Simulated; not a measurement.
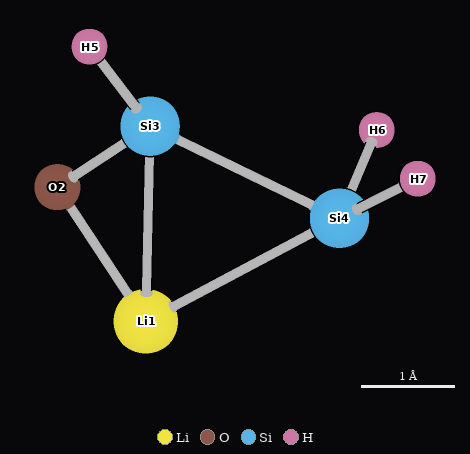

Figure 1. The input geometry (ball-and-stick view, seen at a tilt; atoms are numbered from 1 in the order of the input). Sticks mark near contacts.

**Single-point calculation of LiSi₂H₃O**

LiSi₂H₃O, computed with RHF-CCSD(T), frozen core/def2-TZVPP.

The geometry is a minimum found at another level. The geometry comes from this level: PBE0-D4/def2-TZVP.

The program's output
```
Functional definition: HF
  name "HF"
  cite "Fock, Z. Phys. 61, 126 (1930) doi:10.1007/BF01340294"
  parent pbe
  exchange = exact_x
  correlation = 0
1064 factors; integrals over basis functions are off by at most 8.9e-4 eV
mean field evaluation 1: about -18008.8349 eV, gradient 4.9e1 eV
mean field evaluation 2: about -18009.0740 eV, gradient 4.9e1 eV
mean field evaluation 4: about -18013.9323 eV, gradient 3.5e0 eV
mean field evaluation 8: about -18014.0305 eV, gradient 2.8e-1 eV
mean field evaluation 16: about -18008.8345 eV, gradient 4.9e1 eV
mean field evaluation 32: about -18013.9924 eV, gradient 2.0e0 eV
mean field -18014.03151355 eV, -662.0034477739 hartree, gradient 3.1e-6 eV, S^2 0.000000; 2 other end points of the search recorded, 0 dependent functions left out
11 core orbitals not correlated: weight in the atoms' cores, before any rotation towards them, 1.000 or more for the frozen orbitals, at most 0.000 for the correlated occupied ones
reference -18014.03151355 eV, -662.0034477739 hartree; 10, 10 occupied and 155, 155 virtual orbitals, 1064 factors
second order -14.15559360 eV of doubles, -0.00000000 eV of singles
cycle   1  -14.51159212 eV  change   -3.6e-1 eV  update   1.2e-1
cycle   2  -14.95322297 eV  change   -4.4e-1 eV  update   4.2e-2
cycle   3  -15.09968133 eV  change   -1.5e-1 eV  update   2.4e-2
cycle   4  -15.08617452 eV  change    1.4e-2 eV  update   7.2e-3
cycle   5  -15.08144508 eV  change    4.7e-3 eV  update   3.3e-3
cycle   6  -15.08254540 eV  change   -1.1e-3 eV  update   1.4e-3
cycle   7  -15.08167705 eV  change    8.7e-4 eV  update   6.1e-4
cycle   8  -15.08170861 eV  change   -3.2e-5 eV  update   3.0e-4
cycle   9  -15.08185117 eV  change   -1.4e-4 eV  update   1.4e-4
cycle  10  -15.08179251 eV  change    5.9e-5 eV  update   5.9e-5
cycle  11  -15.08180292 eV  change   -1.0e-5 eV  update   2.7e-5
cycle  12  -15.08182342 eV  change   -2.1e-5 eV  update   9.8e-6
```

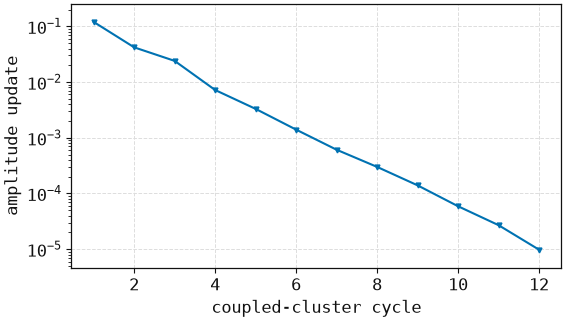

Figure 2. Convergence of the coupled-cluster equations: amplitude update against the coupled-cluster cycle. The residual falls at every step.

```
perturbative correction -0.63708309 eV, -0.0234123716 hartree
Total energy: -18029.75042006 eV, -662.5811069335 hartree
```

This output came from the following input.

Input
```yaml
crystal:
  periodic: [false, false, false]
  atoms:
    - {symbol: Li, position_ang: [-1.973812, -0.656363, -0.478956]}
    - {symbol: O, position_ang: [-0.620944, -0.880149, -1.625871]}
    - {symbol: Si, position_ang: [0.448544, 0.007731, -0.901526]}
    - {symbol: Si, position_ang: [-0.278765, 0.370609, 1.248772]}
    - {symbol: H, position_ang: [1.475324, 0.606978, -1.823969]}
    - {symbol: H, position_ang: [0.354899, -0.898980, 1.769653]}
    - {symbol: H, position_ang: [0.594763, 1.450155, 1.811897]}
basis:
  gaussian: {orbitals: def2-TZVPP}
correlation: {method: ccsd_t}
```

Run as:
```bash
dft run in.yaml --threads 2 --pin off --events-out ev --progress --plain --max-ram 4352MiB
```

Results in brief

```tsv
quantity	value
outcome	converged
total energy	−18029.7504 eV
mean-field energy	−18014.0315 eV
CCSD correlation	−15.0818 eV
(T) correction	−0.6371 eV
T1 diagnostic	0.019
SCF solution under orbital rotations	stable
hardware	2 threads of Arm Neoverse V1, 95 GiB of memory available, shared host
wall time	43 s (CPU time 83 s)
peak memory	1.5 GiB
```
